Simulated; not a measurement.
**Tuning the hybrid under G0W0: Cs2LiScF6 (Fm-3m)**

Wanted: the sensitivity of G0W0 for Cs2LiScF6 (Fm-3m) to the exact-exchange fraction.

Main program and level: unnamed code; G0W0 on a series of starts, plane waves, PAW.

**1. The structure**

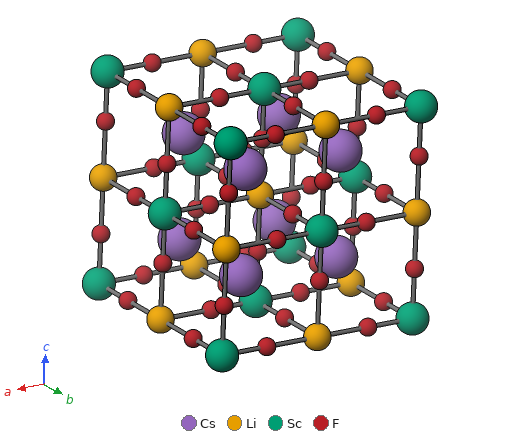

The cell as given, from a free direction (caesium purple, lithium orange, scandium teal, fluorine red). This picture shows the conventional cell, with its axes. Some periodic images of atoms are drawn too.

The cell and positions are those that the Materials Project relaxed with its own functionals (PBE, PBE+U or r2SCAN), kept fixed. Spin-orbit coupling is left out unless a step names it.

**2. Start PBE**

G0W0 replaces the xc potential by the self-energy, built once from these orbitals. Only a window of levels is corrected, while the sums run over the empty bands that the input names. This step takes PAW set soft_1 files.

This step: G0W0 on PBE, plane waves, PAW; PAW set soft_1.

Input file input.yaml:

```yaml
crystal:
  lattice:
    - [0.0, 4.3957373378, 4.3957373378]
    - [4.3957373378, 0.0, 4.3957373378]
    - [4.3957373378, 4.3957373378, 0.0]
  atoms:
    - { symbol: Cs, position: [0.75, 0.75, 0.75] }
    - { symbol: Cs, position: [0.25, 0.25, 0.25] }
    - { symbol: Li, position: [0.5, 0.5, 0.5] }
    - { symbol: Sc, position: [0.0, 0.0, 0.0] }
    - { symbol: F, position: [0.76533224, 0.23466776, 0.23466776] }
    - { symbol: F, position: [0.23466776, 0.23466776, 0.76533224] }
    - { symbol: F, position: [0.23466776, 0.76533224, 0.76533224] }
    - { symbol: F, position: [0.23466776, 0.76533224, 0.23466776] }
    - { symbol: F, position: [0.76533224, 0.23466776, 0.76533224] }
    - { symbol: F, position: [0.76533224, 0.76533224, 0.23466776] }
kpoints:
  mp_grid: { grid: [2, 2, 2] }
hamiltonian:
  xc: pbe
  pseudopotentials: { kind: paw, paw: { folder: soft_1 } }
scf:
  occupations: { method: fixed }
gw:
  n_empty_bands: 708
  ecut_chi: 150.0
  qp_bands: [v3, c3]
  qp_kpoints: band_edges
  screening: { model: contour_deformation }
```

Command:

```sh
> dft run input.yaml --threads 2 --pin off --max-ram 92160MiB --backend cuda --events-out ev --progress --plain --runs-dir out --devices 1 --max-vram 13GiB
```

Numbers of over 12 decimals in the logs are rounded to 6 here.

Output:

```text
GPUs: using 1 of 1 available (devices: 1).
Engine: dft, x86_64-unknown-linux-gnu
Pseudopotentials: kind: paw
Pseudopotential: Cs, paw, valence charge 9, recommended cutoff 420 eV (normal), soft_1/Cs.paw
Pseudopotential: Li, paw, valence charge 3, recommended cutoff 420 eV (normal), soft_1/Li.paw
Pseudopotential: Sc, paw, valence charge 11, recommended cutoff 420 eV (normal), soft_1/Sc.paw
Pseudopotential: F, paw, valence charge 7, recommended cutoff 420 eV (normal), soft_1/F.paw
Functional definition: PBE
  parameter kappa = 0.804
  parameter beta = 0.066725
  exchange = pbe_x(kappa = kappa, mu = beta*pi^2/3)
  correlation = pbe_c(beta = beta)
device memory: the entry about to start is reckoned to put 2.3 GiB on a device that reports 53.5 GiB free (of which the cap on the GPU budget leaves the run 13.0 GiB)
GPU FFT provider: cuFFT
GPU libraries: cuBLAS 13.8.2, cuFFT 12.4.0, cuSOLVER 12.3.4
Crystal: 10 atoms, lattice volume = 169.873 Å³
Basis set: ecut = 420 eV, 3287 PW (Γ)
Bands: 47, of which v1, the nominal top of the filled ones, is band 37 counted from 1 (36 counted from 0)
Symmetry: 48 space group operations
Space group: Fm-3m (ITA 225), of the structure as read, at distance tolerance 5.5e-5 Å
k-points: 3 of 8
Non-local potential: Cs, projectors of the file, l = 0: 3, l = 1: 2, l = 2: 2, l = 3: 2
Non-local potential: Li, projectors of the file, l = 0: 3, l = 1: 2, l = 2: 1
Non-local potential: Sc, projectors of the file, l = 0: 3, l = 1: 2, l = 2: 3, l = 3: 1
Non-local potential: F, projectors of the file, l = 0: 2, l = 1: 2, l = 2: 1
PAW form: soft (Blöchl's): semilocal exchange-correlation on the pseudo side does not see the compensation charge
PAW one-centre angular grid: Cs, 194 points (default); XC on 64 Gauss nodes
PAW one-centre angular grid: Li, 110 points (default); XC on 96 Gauss nodes
PAW one-centre angular grid: Sc, 590 points (default); XC on 64 Gauss nodes
PAW one-centre angular grid: F, 110 points (default); XC on 64 Gauss nodes
Initial density: superposition of atomic densities (chi_scale 0.1, normalization cell, long waves kept (reshape's long-wave potential 0.00 eV rms))
Initial wavefunctions: pseudopotential atomic-orbital guess
GPU buffer pool allocated for 91125 grid points (all kernels)
GPU transforms: local potential and band sums: pruned to the plane-wave sphere, on 45×45×45
Functional: x = pbe(κ = 0.804, μ = 0.219515), c = pbe(β = 0.066725)
SCF iter   1: F=—  HF=-18555.632696 eV  |F-HF|=—  |Δ(HF+E_count)|=         —  Δρ=1.45e-1  dr2=3.54e1  ethr=3.10e-3  ⟨swp⟩=4.0  Hψ=490  notcnv=0  defer=18
preconditioner: auto → Resta (q_TF=auto, 2.375 Å⁻¹)  ε∞=4.3  [insulator: Δε(μ)=2.796 eV  Ē_g=12.595 eV  n_scr=50 (ndim 8)  ℏωp=22.8 eV  f_vac=0.001  ε∞_Penn≈4.3]
SCF iter   2: F=—  HF=-18550.128569 eV  |F-HF|=—  |Δ(HF+E_count)|=    5.50e0  Δρ=6.92e-2  dr2=5.71e0  ethr=3.10e-3  ⟨swp⟩=4.0  Hψ=380  notcnv=0  defer=18
SCF iter   3: F=—  HF=-18548.928357 eV  |F-HF|=—  |Δ(HF+E_count)|=    1.20e0  Δρ=1.98e-2  dr2=1.01e0  ethr=3.10e-3  ⟨swp⟩=3.0  Hψ=284  notcnv=0  defer=15
SCF iter   4: F=—  HF=-18548.751965 eV  |F-HF|=—  |Δ(HF+E_count)|=   1.76e-1  Δρ=8.50e-3  dr2=1.78e-1  ethr=1.37e-3  ⟨swp⟩=3.3  Hψ=337  notcnv=0  defer=20
SCF iter   5: F=—  HF=-18548.714882 eV  |F-HF|=—  |Δ(HF+E_count)|=   3.71e-2  Δρ=4.92e-3  dr2=5.53e-2  ethr=2.40e-4  ⟨swp⟩=2.7  Hψ=267  notcnv=0  defer=21
SCF iter   6: F=—  HF=-18548.704886 eV  |F-HF|=—  |Δ(HF+E_count)|=   1.00e-2  Δρ=6.30e-4  dr2=8.53e-4  ethr=7.48e-5  ⟨swp⟩=3.0  Hψ=259  notcnv=0  defer=22
SCF iter   7: F=—  HF=-18548.705036 eV  |F-HF|=—  |Δ(HF+E_count)|=   1.50e-4  Δρ=2.60e-4  dr2=1.76e-4  ethr=1.15e-6  ⟨swp⟩=2.0  Hψ=211  notcnv=0  defer=22
SCF iter   8: F=—  HF=-18548.705004 eV  |F-HF|=—  |Δ(HF+E_count)|=   3.26e-5  Δρ=5.07e-5  dr2=7.79e-6  ethr=2.37e-7  ⟨swp⟩=2.0  Hψ=244  notcnv=0  defer=20
SCF iter   9: F=—  HF=-18548.705003 eV  |F-HF|=—  |Δ(HF+E_count)|=   5.45e-7  Δρ=9.58e-6  dr2=1.21e-7  ethr=1.05e-8  ⟨swp⟩=2.0  Hψ=216  notcnv=0  defer=11
SCF iter  10: F=-18548.705003 eV  HF=-18548.705003 eV  |F-HF|=2.09e-9  |Δ(HF+E_count)|=   2.18e-8  Δρ=1.00e-6  dr2=1.56e-9  ethr=1.35e-10  ⟨swp⟩=9.0  Hψ=523  notcnv=0
SCF 1 converged in 10 iterations: F = -18548.705003 eV  dr2 = 1.56e-9
[...]
device memory: the entry about to start is reckoned to put 2.9 GiB on a device that reports 51.4 GiB free (of which the cap on the GPU budget leaves the run 13.0 GiB)
NSCF: frozen V_eff on 3 k-points
[...]
device memory: the entry about to start is reckoned to put 4.1 GiB on a device that reports 48.5 GiB free (of which the cap on the GPU budget leaves the run 13.0 GiB)
NSCF: frozen V_eff on 3 k-points
G₀W₀ screening: q 1/3
[... further progress lines ...]
device memory: the entry about to start is reckoned to put 1.0 GiB on a device that reports 51.0 GiB free (of which the cap on the GPU budget leaves the run 13.0 GiB)
NSCF: frozen V_eff on 1 k-points
device memory: the entry about to start is reckoned to put 1.0 GiB on a device that reports 51.0 GiB free (of which the cap on the GPU budget leaves the run 13.0 GiB)
NSCF: frozen V_eff on 1 k-points
SCF converged after 10 iterations
Free energy (F): -18548.705003 eV
Harris-Foulkes:  -18548.705003 eV  (|F-HF|=2.09e-9)
Internal energy: -18548.705003 eV  (E = F + TS)
E sigma→0 (E₀):  -18548.705003 eV
Fermi energy:    2.198681 eV
--- Per-component energies (eV) ---
  E_band       = -535.530335
  E_kinetic    = 1699.067750
  E_local      = -5546.741213  (includes V_loc(G=0)·N_el)
  E_nonlocal   = 686.259104
  E_hartree    = 2127.548125
  E_xc         = -921.625807
  E_vxc        = -992.089747  (∫ρ·V_xc dr)
  E_paw        = -12362.259901  (= ΣΔE_a)
  E_vpaw       = -637.128018  (= ΣTr[D̂ρ^β])
  E_aug_tail   = 0.004553  (compensation charges beyond the density's cutoff)
  E_ewald      = -4230.957613
  E_smearing   = -0.000000  (= −TS)
  E_closure    = 0.000000  (closes the sum)
  Σ components = -18548.705003   (vs F -18548.705003, Δ=0.00e0)
--- Band table (eV) ---
  k-point 0: bands = [... 33 lower, 2.1888, 2.1987, 2.1987, 2.1987, 8.8878, 8.8878, 8.8878, 9.8049, ... 6 higher]
  k-point 1: bands = [... 33 lower, 2.1142, 2.1142, 2.1152, 2.1152, 8.9411, 8.9411, 8.9627, 10.7415, ... 6 higher]
  k-point 2: bands = [... 33 lower, 1.9760, 2.0525, 2.0525, 2.1878, 8.9329, 9.0180, 9.0180, 10.2798, ... 6 higher]
--- G₀W₀: contour deformation, 6 samples at zero and on the imaginary axis and 0 off it, 8 q-points, 708 empty bands' worth ---
  eigenvalues of the whole cell's RPA ε∞ on this k-mesh (on a slab, of 1 + 4πα/V) = 2.3314, 2.3314, 2.3314; static W/v taken at q = 0 is 0.428924
  bands read: the sum over 745 bands ends inside a degenerate multiplet in 1 slot, whose members it reads at an even weight; the widest, k=0: bands 744 to 746 (counted from 1) at 2/3 each
  gw.qp_kpoints: band_edges: 3 of 3 stored k-points solved, in 1 pass; an edge of the gap read off the rows below is read off those points alone
    ik  band        ε_KS         Σx   Σc(E_QP)       V_xc       Z   E_QP_lin       E_QP  E_QP is
     0    35      2.1987   -31.4866     5.9156   -23.6249  0.7652     0.1984     0.2526  root
     0    36      2.1987   -31.4866     5.9156   -23.6249  0.7652     0.1984     0.2526  root
     0    37      2.1987   -31.4866     5.9156   -23.6249  0.7652     0.1984     0.2526  root
     0    38      8.8878   -11.3326    -5.8699   -19.7388  0.7933    11.5127    11.4241  root
     0    39      8.8878   -11.3326    -5.8699   -19.7388  0.7933    11.5127    11.4241  root
     0    40      8.8878   -11.3326    -5.8699   -19.7388  0.7933    11.5127    11.4241  root
     1    35      2.1142   -30.8211     5.6626   -23.2031  0.7693     0.1049     0.1588  root
     1    36      2.1152   -30.6650     5.4495   -23.2677  0.7740     0.1165     0.1675  root
     1    37      2.1152   -30.6650     5.4495   -23.2677  0.7740     0.1165     0.1675  root
     1    38      8.9411   -11.5292    -5.8699   -19.9477  0.7920    11.5802    11.4898  root
     1    39      8.9411   -11.5292    -5.8699   -19.9477  0.7920    11.5802    11.4898  root
     1    40      8.9627   -11.5807    -5.9420   -20.0951  0.7906    11.6288    11.5352  root
     2    35      2.0525   -30.3477     5.4100   -22.9707  0.7738     0.0322     0.0855  root
     2    36      2.0525   -30.3477     5.4100   -22.9707  0.7738     0.0322     0.0855  root
     2    37      2.1878   -31.4358     5.9047   -23.5856  0.7654     0.1881     0.2422  root
     2    38      8.9329   -11.3714    -5.9856   -19.9286  0.7912    11.5981    11.5045  root
     2    39      9.0180   -11.9416    -5.9213   -20.4532  0.7886    11.7041    11.6083  root
     2    40      9.0180   -11.9416    -5.9213   -20.4532  0.7886    11.7041    11.6083  root
```

The job ended after 17 s (1 × NVIDIA H100 80GB HBM3 (shared by 6 runs) with 2 threads of AMD EPYC 7R13 (Zen 3), shared host; peak memory 1.4 GiB).

Reading the cycles: dr2 is the Hartree energy of the density residual (eV), the measure of convergence; HF is the Harris–Foulkes estimate of the energy, which meets the free energy F at convergence.

Numbers from this step:

```yaml
bands_summed: 745
rpa_eps_infinity_on_this_mesh_eigenvalues: 2.331, 2.331, 2.331
plane_waves_in_the_screening_matrix: 725
q_points_in_the_mesh: 8
g0w0_gap_on_the_mesh: 11.17 eV
k_of_the_valence_top: 0, 0, 0
k_of_the_conduction_bottom: 0, 0, 0
starting_gap_on_the_mesh: 6.689 eV
z_at_the_valence_top: 0.7652
z_at_the_conduction_bottom: 0.7933
least_direct_g0w0_gap_on_the_computed_points: 11.17 eV
```

The gap on the mesh goes from 6.69 eV to 11.17 eV, a correction of +4.48 eV. Between the two edge states, bare exchange in place of the xc potential would open the gap by 16.27 eV, and correlation takes back 11.79 eV.

**3. Start PBE with 5 % screened exact exchange**

The share of exact exchange in the start is moved, to follow start and result together. These starts are built on PBE, whatever the semilocal base run was.

This step: G0W0 on PBE with a share 0.05 of screened exact exchange (omega 0.2078 1/A), plane waves, PAW; PAW set soft_1.

Edit input.yaml of step 2 so:

```diff
@@ -19,3 +19,6 @@
 hamiltonian:
-  xc: pbe
+  xc:
+    exchange: pbe
+    correlation: pbe
+    exx: { coeff: 0.05, omega: 0.2078 }
   pseudopotentials: { kind: paw, paw: { folder: soft_1 } }
```

Output:

```text
GPUs: using 1 of 1 available (devices: 1).
[...]
davidson cushion auto → on  (no smearing: the cushion is to keep the highest requested band from converging to the state above it; pin scf.eigensolver.cushion to override)
[...]
GPU FFT provider: cuFFT
GPU libraries: cuBLAS 13.8.2, cuFFT 12.4.0, cuSOLVER 12.3.4
Crystal: 10 atoms, lattice volume = 169.873 Å³
Basis set: ecut = 420 eV, 3287 PW (Γ)
Bands: 47, of which v1, the nominal top of the filled ones, is band 37 counted from 1 (36 counted from 0)
Symmetry: 48 space group operations
[...]
k-points: 3 of 8
[...]
GPU buffer pool allocated for 91125 grid points (all kernels)
[...]
SCF iter   1: F=—  HF=-18555.463591 eV  |F-HF|=—  |Δ(HF+E_count)|=         —  Δρ=1.44e-1  dr2=3.48e1  ethr=1.00e-1  ⟨swp⟩=8.0  Hψ=456  notcnv=0
[...]
0    35      1.8846   -30.7991     5.2809   -23.7427  0.7830     0.0716     0.1091  root
     0    36      1.8846   -30.7991     5.2809   -23.7427  0.7830     0.0716     0.1091  root
     0    37      1.8846   -30.7991     5.2809   -23.7427  0.7830     0.0716     0.1091  root
     0    38      9.0409   -11.1935    -5.6933   -19.3292  0.8029    11.5566    11.4832  root
     0    39      9.0409   -11.1935    -5.6933   -19.3292  0.8029    11.5566    11.4832  root
     0    40      9.0409   -11.1935    -5.6933   -19.3292  0.8029    11.5566    11.4832  root
     1    35      1.8027   -30.8116     5.4663   -23.5511  0.7785    -0.0317     0.0086  root
     1    36      1.8110   -30.6323     5.2529   -23.5898  0.7832    -0.0169     0.0213  root
[...]
2    37      1.8692   -31.4456     5.7189   -23.9460  0.7744     0.0481     0.0886  root
     2    38      9.0894   -11.2492    -5.8048   -19.5314  0.8007    11.6446    11.5669  root
     2    39      9.1746   -11.8056    -5.7448   -20.0495  0.7983    11.7533    11.6737  root
     2    40      9.1746   -11.8056    -5.7448   -20.0495  0.7983    11.7533    11.6737  root
[key lines of the parts left out:]
Free energy (F): -18550.529278 eV
Fermi energy:    1.884574 eV
```

Run time: 34 s. Hardware: 1 × NVIDIA H100 80GB HBM3 (shared by 6 runs) with 2 threads; peak memory 1.6 GiB; 41 s of CPU time.

This step gave:

```
bands summed                                 : 745
RPA ε∞ on this mesh (eigenvalues)            : 2.270, 2.270, 2.270
plane waves in the screening matrix          : 725
q-points in the mesh                         : 8
G0W0 gap on the mesh                         : 11.37 eV
k of the valence top                         : 0, 0, 0
k of the conduction bottom                   : 0, 0, 0
starting gap on the mesh                     : 7.156 eV
Z at the valence top                         : 0.7830
Z at the conduction bottom                   : 0.8029
least direct G0W0 gap on the computed points : 11.37 eV
```

Against the run with 2×2×2 mesh, 708 empty bands, screening to 150 eV, PAW set soft_1 files on PBE, the gap moves by +0.20 eV, while the start moved by +0.47 eV.

**4. Start PBE with 10 % screened exact exchange**

This step: G0W0 on PBE with a share 0.1 of screened exact exchange (omega 0.2078 1/A), plane waves, PAW; PAW set soft_1.

Edit input.yaml of step 3 so:

```diff
@@ -22,3 +22,3 @@
     correlation: pbe
-    exx: { coeff: 0.05, omega: 0.2078 }
+    exx: { coeff: 0.1, omega: 0.2078 }
   pseudopotentials: { kind: paw, paw: { folder: soft_1 } }
```

Output:

```text
GPUs: using 1 of 1 available (devices: 1).
[...]
GPU FFT provider: cuFFT
GPU libraries: cuBLAS 13.8.2, cuFFT 12.4.0, cuSOLVER 12.3.4
Crystal: 10 atoms, lattice volume = 169.873 Å³
Basis set: ecut = 420 eV, 3287 PW (Γ)
Bands: 47, of which v1, the nominal top of the filled ones, is band 37 counted from 1 (36 counted from 0)
Symmetry: 48 space group operations
[...]
k-points: 3 of 8
[...]
1    35      1.4887   -30.7962     5.2781   -23.8974  0.7873    -0.1613    -0.1320  root
     1    36      1.5044   -30.5939     5.0645   -23.9092  0.7919    -0.1436    -0.1157  root
[...]
2    37      1.5473   -31.4554     5.5429   -24.3098  0.7829    -0.0846    -0.0552  root
     2    38      9.2515   -11.1289    -5.6304   -19.1332  0.8098    11.6894    11.6254  root
     2    39      9.3367   -11.6729    -5.5738   -19.6448  0.8075    11.8005    11.7347  root
     2    40      9.3367   -11.6729    -5.5738   -19.6448  0.8075    11.8005    11.7347  root
[key lines of the parts left out:]
Free energy (F): -18552.379359 eV
Fermi energy:    1.577871 eV
```

It took 37 s on 1 × NVIDIA H100 80GB HBM3 (shared by 6 runs) with 2 threads; peak memory 1.5 GiB.

This step gave:

* bands summed: 745
* RPA ε∞ on this mesh (eigenvalues): 2.213, 2.213, 2.213
* plane waves in the screening matrix: 725
* G0W0 gap on the mesh: 11.57 eV
* k of the valence top: 0, 0, 0
* k of the conduction bottom: 0, 0, 0
* starting gap on the mesh: 7.621 eV
* least direct G0W0 gap on the computed points: 11.57 eV

Against the run with 2×2×2 mesh, 708 empty bands, screening to 150 eV, PAW set soft_1 files on PBE with 5 % screened exact exchange, the gap moves by +0.19 eV, while the start moved by +0.47 eV.

**5. Start PBE with 35 % screened exact exchange**

This step: G0W0 on PBE with a share 0.35 of screened exact exchange (omega 0.2078 1/A), plane waves, PAW; PAW set soft_1.

Edit input.yaml of step 4 so:

```diff
@@ -22,3 +22,3 @@
     correlation: pbe
-    exx: { coeff: 0.1, omega: 0.2078 }
+    exx: { coeff: 0.35, omega: 0.2078 }
   pseudopotentials: { kind: paw, paw: { folder: soft_1 } }
```

Output:

```text
exact exchange: scf.exx.singularity resolves to wigner_seitz, which cuts the screened interaction at the faces of the exchange supercell's Wigner-Seitz cell, so that each pair interacts once, at the shortest of its separations (the periodic images that this leaves out come, for a point-like exchange hole, to about 0.001 eV on a filled level). The cut falls within the interaction's reach, and what an exchange supercel [...]
GPUs: using 1 of 1 available (devices: 1).
[...]
1    35     -0.1112   -30.5936     4.4224   -25.5584  0.8251    -0.7265    -0.7239  root
     1    36     -0.0551   -30.2970     4.2194   -25.4368  0.8292    -0.6987    -0.6960  root
[...]
2    37     -0.1084   -31.5026     4.7845   -26.1732  0.8189    -0.6555    -0.6534  root
     2    38     10.1382   -10.5511    -4.8570   -17.1421  0.8486    11.8928    11.8722  root
     2    39     10.2223   -11.0475    -4.8083   -17.6226  0.8469    12.0105    11.9891  root
     2    40     10.2223   -11.0475    -4.8083   -17.6226  0.8469    12.0105    11.9891  root
[key lines of the parts left out:]
Free energy (F): -18561.988475 eV
Fermi energy:    0.015531 eV
```

Run time: 37 s. Hardware: 1 × NVIDIA H100 80GB HBM3 (shared by 6 runs) with 2 threads; peak memory 1.6 GiB; 44 s of CPU time.

This step gave:

```
bands summed                                 : 745
RPA ε∞ on this mesh (eigenvalues)            : 1.991, 1.991, 1.991
plane waves in the screening matrix          : 725
G0W0 gap on the mesh                         : 12.37 eV
k of the valence top                         : 0, 0, 0
k of the conduction bottom                   : 0, 0, 0
starting gap on the mesh                     : 10.05 eV
least direct G0W0 gap on the computed points : 12.37 eV
```

Against the run with 2×2×2 mesh, 708 empty bands, screening to 150 eV, PAW set soft_1 files on PBE with 10 % screened exact exchange, the gap moves by +0.81 eV, while the start moved by +2.43 eV.

(Continued in part 2 of 2.)

[Paths, hosts, dates, memory and timing lines, banners, echoed tables and standing remarks are left out of the program output.]

[Logs are printed without paths, hosts, clocks, repeated set-up lines and the standing remarks that a program may print on its own settings, such as how far it seeks lower states.]

[Runs of the session that timed out or met a known fault of the program may be left out.]

[Cells called generated may have been cut or substituted from an entry of the Crystallography Open Database or the Materials Project.]

[Hosts, paths, dates, database ids (printed as entryN), source tags and the programs' standing remarks are cut or masked in the printed files.]
